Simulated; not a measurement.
# Relaxation around an H interstitial in NaP

An H interstitial in NaP, a crystal with space group P2₁2₁2₁: charge state −1, in a supercell of 65 atoms. The atoms were relaxed with PBEsol.

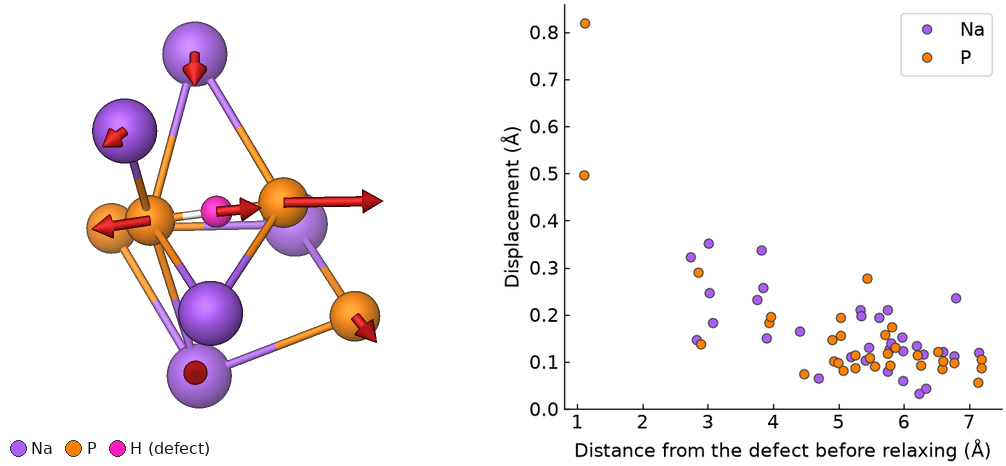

Left: the surroundings of the defect before relaxing, with arrows 2 times as long as the displacements. Right: how far each other atom moves.

The nearest neighbours of the H atom are two P. Their distance from it grows from 1.11 to 1.76 Å on average. They don't all do so alike: afterwards they lie between 1.55 and 1.96 Å away. H itself leaves the site's centre by 0.38 Å. The largest displacement of another atom is 0.82 Å; beyond 5.6 Å, half the shortest distance between a defect and its periodic image, no atom moves by more than 0.24 Å.

Cost of the run (relaxation of atoms, PBEsol, Na32P32H, 65 atoms, charge -1, k-mesh 1×1×1, cutoff 420 eV): 2 min of wall time on 4 threads of Arm Neoverse V2, shared host.
